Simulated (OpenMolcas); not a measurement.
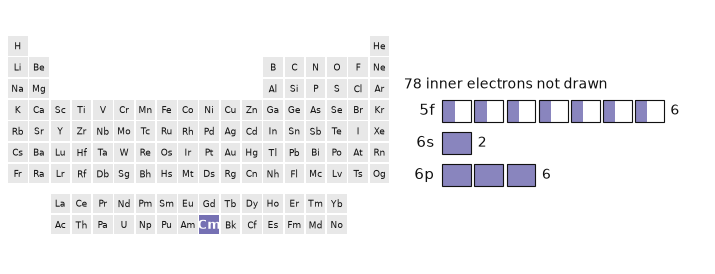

Left, the place of curium in the periodic table; right, the outer shells of the leading configuration of the lowest level: a box for each of the 2l + 1 orbitals, shaded by the share of the shell that is filled, with the electron count at the right.

# Multiconfigurational calculation for Cm⁴⁺ (part 1 of 2)

Cm⁴⁺, among 8 point charges of −1 e at 2.6 Å, square antiprism (D4d), axial distortion 0.88, whose field is part of the energies. Computed at this level: state-averaged CASSCF, active space 6 electrons in the shell 5f, basis ANO-RCC-VTZP, DKH2 scalar Hamiltonian, spin-orbit coupling by RASSI with atomic mean-field integrals (OpenMolcas).

Input file:
```
&GATEWAY
Coord
1

Cm 0.0 0.0 0.0
Basis=ANO-RCC-VTZP
Group=NoSym
NoMove
AngMom=0.0 0.0 0.0
AMFI
XField
8 Angstrom 0
1.851481 0.766908 1.656463 -1.000000
-0.766908 1.851481 1.656463 -1.000000
-1.851481 -0.766908 1.656463 -1.000000
0.766908 -1.851481 1.656463 -1.000000
1.851481 -0.766908 -1.656463 -1.000000
0.766908 1.851481 -1.656463 -1.000000
-1.851481 0.766908 -1.656463 -1.000000
-0.766908 -1.851481 -1.656463 -1.000000
&SEWARD
&RASSCF
FileOrb=start.orb
Symmetry=1
Spin=7
nActEl=6 0 0
Inactive=43
Ras2=7
CIRoot=7 7 1
SDav=7
CIMx=300
Iter=120 100
PrWF=0.3
OrbListing=Nothing
MaxOrb=0
>>> COPY $Project.JobIph JOB001
&RASSCF
FileOrb=start.orb
Symmetry=1
Spin=5
nActEl=6 0 0
Inactive=43
Ras2=7
CIRoot=140 140 1
SDav=140
CIMx=300
Iter=120 100
PrWF=0.3
OrbListing=Nothing
MaxOrb=0
CIOnly
>>> COPY $Project.JobIph JOB002
&RASSCF
FileOrb=start.orb
Symmetry=1
Spin=3
nActEl=6 0 0
Inactive=43
Ras2=7
CIRoot=162 162 1
SDav=588
CIMx=300
Iter=120 100
PrWF=0.3
OrbListing=Nothing
MaxOrb=0
CIOnly
>>> COPY $Project.JobIph JOB003
&RASSCF
FileOrb=start.orb
Symmetry=1
Spin=1
nActEl=6 0 0
Inactive=43
Ras2=7
CIRoot=162 162 1
SDav=490
CIMx=300
Iter=120 100
PrWF=0.3
OrbListing=Nothing
MaxOrb=0
CIOnly
>>> COPY $Project.JobIph JOB004
&RASSI
NrOfJobIphs=3 7 89 73
1 2 3 4 5 6 7
1 2 3 4 5 6 7 8 9 10 11 12 13 14 15 16 17 18 19 20 21 22 23 24 25 26 27
28 29 30 31 32 33 34 35 36 37 38 39 40 41 42 43 44 45 46 47 48 49 50 51
52 53 54 55 56 57 58 59 60 61 62 63 64 65 66 67 68 69 70 71 72 73 74 75
76 77 78 79 80 81 82 83 84 85 86 87 88 89
1 2 3 4 5 6 7 8 9 10 11 12 13 14 15 16 17 18 19 20 21 22 23 24 25 26 27
28 29 30 31 32 33 34 35 36 37 38 39 40 41 42 43 44 45 46 47 48 49 50 51
52 53 54 55 56 57 58 59 60 61 62 63 64 65 66 67 68 69 70 71 72 73
IphNames
JOB001
JOB002
JOB003
EJob
SpinOrbit
DIPRint=1.0
SOCoupling=1000.0
Subsets=2
Property=9
'ANGMOM' 1 'ANGMOM' 2 'ANGMOM' 3 'MLTPL  1' 1 'MLTPL  1' 2 'MLTPL  1' 3
'AMFI' 1 'AMFI' 2 'AMFI' 3
SOProperty=3
'ANGMOM' 1 'ANGMOM' 2 'ANGMOM' 3
```

The file start.orb holds starting orbitals from an earlier step. A driver script formed the levels outside the program, from RASSI's spin-orbit matrix and the active-space energies, averaged over the components of each term or state.

Run as:
```bash
OMP_NUM_THREADS=1 MOLCAS_MEM=2252 MOLCAS_PROJECT=a pymolcas a.inp > a.log  # once for each step of the input, in one work folder
```

Output (extracts):
```
--- SEWARD ---
Basis set label: CM.ANO-RCC...9S8P6D4F2G1H.

      Electronic valence basis set:
      ------------------
      Associated Effective Charge  96.000000 au
      Associated Actual Charge     96.000000 au
      Nuclear Model: Point charge

      Shell  nPrim  nBasis  Cartesian Spherical Contaminant
         s      26       9        X
         p      23       8        X
         d      17       6                 X
         f      13       4                 X
         g       5       2                 X
         h       3       1                 X
                  Relativistic Douglas-Kroll-Hess integrals:
                    - DKH order of Hamiltonian: 2
                    - DKH order of Properties : 0
                  Atomic mean-field integrals
--- RASSCF ---
Wave function specifications:
      -----------------------------

      Number of closed shell electrons          86
      Number of electrons in active shells       6
      Max number of holes in RAS1 space          0
      Max nr of electrons in RAS3 space          0
      Number of inactive orbitals               43
      Number of active orbitals                  7
      Number of secondary orbitals              70
      Spin quantum number                      3.0
      State symmetry                             1
Orbital specifications:
      -----------------------

      Symmetry species                           1
                                                 a
      Frozen orbitals                            0
      Inactive orbitals                         43
      Active orbitals                            7
      RAS1 orbitals                              0
      RAS2 orbitals                              7
      RAS3 orbitals                              0
      Secondary orbitals                        70
      Deleted orbitals                           0
      Number of basis functions                120
      Number of CSFs                             7
      Number of root(s) required                 7
      Iter CI   SX   CI       RASSCF       Energy    max ROT     max BLB   max BLB  Level Ln srch  Step   QN
          iter iter root      energy       change     param      element    value   shift minimum  type update
 Nr of preliminary CI iterations:   1
      Total energies have been shifted. Add               -31000.00 au
        1   1   11    0  -194.80033790    0.00E+00   1.06E-01*  40  51 1  4.06E-01*  0.00   0.00    SX    NO
        2   1   12    0  -194.97378590   -1.73E-01*  5.37E-02   40  53 1 -1.85E-01*  0.14   0.00    SX    NO
        3   1   11    0  -195.00428274   -3.05E-02*  3.77E-02   40  53 1  1.04E-01*  0.00   0.00    SX    NO
        4   1   12    0  -195.01441957   -1.01E-02*  2.90E-02   40  53 1 -7.87E-02*  0.08   0.00    SX    NO
        5   1   11    0  -195.02004815   -5.63E-03*  1.13E-02   40  53 1  5.54E-02*  0.00   0.59    LS   YES
        6   1   10    0  -195.02582310   -5.77E-03*  8.40E-04   39  72 1 -3.50E-03*  0.03   1.07    QN   YES
        7   1    7    0  -195.02584738   -2.43E-05* -7.01E-05   43  56 1  1.06E-04*  0.03   1.01    QN   YES
        8   1    7    0  -195.02584741   -2.83E-08* -2.29E-05   46  55 1 -1.59E-05   0.03   0.92    QN   YES
        9   1    5    0  -195.02584741   -2.30E-09   2.99E-06   37  70 1  6.20E-06   0.03   0.94    QN   YES
      Convergence after  9 iterations
       10   1    5    0  -195.02584741   -1.38E-10   2.99E-06   43  56 1 -6.64E-07   0.03   0.94    QN   YES
      Natural orbitals and occupation numbers for root  1
      sym 1:   1.000000   1.000000   0.000000   1.000000   1.000000   1.000000   1.000000
      Natural orbitals and occupation numbers for root  2
      sym 1:   1.000000   1.000000   1.000000   1.000000   0.000000   1.000000   1.000000
      Natural orbitals and occupation numbers for root  3
      sym 1:   1.000000   1.000000   1.000000  -0.000000   1.000000   1.000000   1.000000
::    RASSCF root number  1 Total energy: -31195.02721194
::    RASSCF root number  2 Total energy: -31195.02721194
::    RASSCF root number  3 Total energy: -31195.02714996
::    RASSCF root number  4 Total energy: -31195.02670524
::    RASSCF root number  5 Total energy: -31195.02670524
::    RASSCF root number  6 Total energy: -31195.02297378
::    RASSCF root number  7 Total energy: -31195.02297378
--- RASSCF ---
Wave function specifications:
      -----------------------------

      Number of closed shell electrons          86
      Number of electrons in active shells       6
      Max number of holes in RAS1 space          0
      Max nr of electrons in RAS3 space          0
      Number of inactive orbitals               43
      Number of active orbitals                  7
      Number of secondary orbitals              70
      Spin quantum number                      2.0
      State symmetry                             1
Orbital specifications:
      -----------------------

      Symmetry species                           1
                                                 a
      Frozen orbitals                            0
      Inactive orbitals                         43
      Active orbitals                            7
      RAS1 orbitals                              0
      RAS2 orbitals                              7
      RAS3 orbitals                              0
      Secondary orbitals                        70
      Deleted orbitals                           0
      Number of basis functions                120
      Number of CSFs                           140
      Number of root(s) required               140
      Iter CI   SX   CI       RASSCF       Energy    max ROT     max BLB   max BLB  Level Ln srch  Step   QN
          iter iter root      energy       change     param      element    value   shift minimum  type update
 Nr of preliminary CI iterations:   1
        1   1    0    0-31194.84771954    0.00E+00   0.00E+00   44  78 1 -1.20E-02*  0.00   0.00    SX    NO
      Natural orbitals and occupation numbers for root  1
      sym 1:   0.956321   0.813773   0.823714   0.812384   0.823714   0.813773   0.956321
      Natural orbitals and occupation numbers for root  2
      sym 1:   0.913314   0.882154   0.766517   0.791178   0.817218   0.903583   0.926036
      Natural orbitals and occupation numbers for root  3
      sym 1:   0.926036   0.913314   0.817218   0.903583   0.766517   0.791178   0.882154
::    RASSCF root number  1 Total energy: -31194.93439573
::    RASSCF root number  2 Total energy: -31194.93381485
::    RASSCF root number  3 Total energy: -31194.93381485
::    RASSCF root number  4 Total energy: -31194.93365725
::    RASSCF root number  5 Total energy: -31194.93365725
::    RASSCF root number  6 Total energy: -31194.92429551
::    RASSCF root number  7 Total energy: -31194.92429551
::    RASSCF root number  8 Total energy: -31194.92320340
::    RASSCF root number  9 Total energy: -31194.92312245
::    RASSCF root number 10 Total energy: -31194.92312245
::    RASSCF root number 11 Total energy: -31194.92289830
::    RASSCF root number 12 Total energy: -31194.92289830
::    RASSCF root number 13 Total energy: -31194.92288455
::    RASSCF root number 14 Total energy: -31194.92288455
::    RASSCF root number 15 Total energy: -31194.92258819
::    RASSCF root number 16 Total energy: -31194.92258819
::    RASSCF root number 17 Total energy: -31194.92228687
::    RASSCF root number 18 Total energy: -31194.92228631
::    RASSCF root number 19 Total energy: -31194.92225154
::    RASSCF root number 20 Total energy: -31194.92225154
::    RASSCF root number 21 Total energy: -31194.92211991
::    RASSCF root number 22 Total energy: -31194.92211991
::    RASSCF root number 23 Total energy: -31194.91800538
::    RASSCF root number 24 Total energy: -31194.91800538
::    RASSCF root number 25 Total energy: -31194.91792755
::    RASSCF root number 26 Total energy: -31194.91792755
::    RASSCF root number 27 Total energy: -31194.91785516
::    RASSCF root number 28 Total energy: -31194.91767889
::    RASSCF root number 29 Total energy: -31194.91767889
::    RASSCF root number 30 Total energy: -31194.91608916
--- RASSCF ---
Wave function specifications:
      -----------------------------

      Number of closed shell electrons          86
      Number of electrons in active shells       6
      Max number of holes in RAS1 space          0
      Max nr of electrons in RAS3 space          0
      Number of inactive orbitals               43
      Number of active orbitals                  7
      Number of secondary orbitals              70
      Spin quantum number                      1.0
      State symmetry                             1
Orbital specifications:
      -----------------------

      Symmetry species                           1
                                                 a
      Frozen orbitals                            0
      Inactive orbitals                         43
      Active orbitals                            7
      RAS1 orbitals                              0
      RAS2 orbitals                              7
      RAS3 orbitals                              0
      Secondary orbitals                        70
      Deleted orbitals                           0
      Number of basis functions                120
      Number of CSFs                           588
      Number of root(s) required               162
      Iter CI   SX   CI       RASSCF       Energy    max ROT     max BLB   max BLB  Level Ln srch  Step   QN
          iter iter root      energy       change     param      element    value   shift minimum  type update
 Nr of preliminary CI iterations:   1
        1   1    0    0-31194.83813468    0.00E+00   0.00E+00   44  78 1 -1.46E-02*  0.00   0.00    SX    NO
      Natural orbitals and occupation numbers for root  1
      sym 1:   0.875558   0.841762   0.846305   0.858849   0.855552   0.846207   0.875767
      Natural orbitals and occupation numbers for root  2
      sym 1:   0.875767   0.855552   0.841762   0.858849   0.846305   0.846207   0.875558
      Natural orbitals and occupation numbers for root  3
      sym 1:   0.888173   0.847400   0.851515   0.825825   0.851515   0.847399   0.888173
::    RASSCF root number  1 Total energy: -31194.85699949
::    RASSCF root number  2 Total energy: -31194.85699949
::    RASSCF root number  3 Total energy: -31194.85694500
::    RASSCF root number  4 Total energy: -31194.85669231
::    RASSCF root number  5 Total energy: -31194.85669231
::    RASSCF root number  6 Total energy: -31194.85654016
::    RASSCF root number  7 Total energy: -31194.85654016
::    RASSCF root number  8 Total energy: -31194.85632034
::    RASSCF root number  9 Total energy: -31194.85632034
::    RASSCF root number 10 Total energy: -31194.85602619
::    RASSCF root number 11 Total energy: -31194.85602619
::    RASSCF root number 12 Total energy: -31194.85568654
::    RASSCF root number 13 Total energy: -31194.85568654
::    RASSCF root number 14 Total energy: -31194.85532558
::    RASSCF root number 15 Total energy: -31194.85532558
::    RASSCF root number 16 Total energy: -31194.85496731
::    RASSCF root number 17 Total energy: -31194.85496731
::    RASSCF root number 18 Total energy: -31194.85463900
::    RASSCF root number 19 Total energy: -31194.85463882
::    RASSCF root number 20 Total energy: -31194.85437004
::    RASSCF root number 21 Total energy: -31194.85437004
::    RASSCF root number 22 Total energy: -31194.85418342
::    RASSCF root number 23 Total energy: -31194.85418341
::    RASSCF root number 24 Total energy: -31194.85408188
::    RASSCF root number 25 Total energy: -31194.85408188
::    RASSCF root number 26 Total energy: -31194.85405114
::    RASSCF root number 27 Total energy: -31194.85195269
::    RASSCF root number 28 Total energy: -31194.85195269
::    RASSCF root number 29 Total energy: -31194.85143248
::    RASSCF root number 30 Total energy: -31194.85141319
--- RASSCF ---
Wave function specifications:
      -----------------------------

      Number of closed shell electrons          86
      Number of electrons in active shells       6
      Max number of holes in RAS1 space          0
      Max nr of electrons in RAS3 space          0
      Number of inactive orbitals               43
      Number of active orbitals                  7
      Number of secondary orbitals              70
      Spin quantum number                      0.0
      State symmetry                             1
Orbital specifications:
      -----------------------

      Symmetry species                           1
                                                 a
      Frozen orbitals                            0
      Inactive orbitals                         43
      Active orbitals                            7
      RAS1 orbitals                              0
      RAS2 orbitals                              7
      RAS3 orbitals                              0
      Secondary orbitals                        70
      Deleted orbitals                           0
      Number of basis functions                120
      Number of CSFs                           490
      Number of root(s) required               162
      Iter CI   SX   CI       RASSCF       Energy    max ROT     max BLB   max BLB  Level Ln srch  Step   QN
          iter iter root      energy       change     param      element    value   shift minimum  type update
 Nr of preliminary CI iterations:   1
        1   1    0    0-31194.79556813    0.00E+00   0.00E+00   44  78 1 -1.70E-02*  0.00   0.00    SX    NO
      Natural orbitals and occupation numbers for root  1
      sym 1:   1.000000   1.000000   1.000000   0.000000   1.000000   1.000000   1.000000
      Natural orbitals and occupation numbers for root  2
      sym 1:   1.000000   1.000000   1.000000   0.000000   1.000000   1.000000   1.000000
      Natural orbitals and occupation numbers for root  3
      sym 1:   1.000000   1.000000   0.500000   1.000000   0.500000   1.000000   1.000000
::    RASSCF root number  1 Total energy: -31194.82319174
::    RASSCF root number  2 Total energy: -31194.82319174
::    RASSCF root number  3 Total energy: -31194.82318180
::    RASSCF root number  4 Total energy: -31194.82318180
::    RASSCF root number  5 Total energy: -31194.82304524
::    RASSCF root number  6 Total energy: -31194.82304524
::    RASSCF root number  7 Total energy: -31194.82280946
::    RASSCF root number  8 Total energy: -31194.82280946
::    RASSCF root number  9 Total energy: -31194.82265744
::    RASSCF root number 10 Total energy: -31194.82250005
::    RASSCF root number 11 Total energy: -31194.82250005
::    RASSCF root number 12 Total energy: -31194.82214144
::    RASSCF root number 13 Total energy: -31194.82214144
::    RASSCF root number 14 Total energy: -31194.82175871
::    RASSCF root number 15 Total energy: -31194.82175871
::    RASSCF root number 16 Total energy: -31194.82137767
::    RASSCF root number 17 Total energy: -31194.82137767
::    RASSCF root number 18 Total energy: -31194.82102395
::    RASSCF root number 19 Total energy: -31194.82102356
::    RASSCF root number 20 Total energy: -31194.82072049
::    RASSCF root number 21 Total energy: -31194.82072049
::    RASSCF root number 22 Total energy: -31194.82048809
::    RASSCF root number 23 Total energy: -31194.82048809
::    RASSCF root number 24 Total energy: -31194.82034211
::    RASSCF root number 25 Total energy: -31194.82034211
::    RASSCF root number 26 Total energy: -31194.82029234
::    RASSCF root number 27 Total energy: -31194.81705357
::    RASSCF root number 28 Total energy: -31194.81705357
::    RASSCF root number 29 Total energy: -31194.81650071
::    RASSCF root number 30 Total energy: -31194.81650071
```

(Continued in part 2.) Outcome of the run: converged.

Run time: the OpenMolcas run behind this needed 2.5 min (wall time) on one thread (processor not recorded).
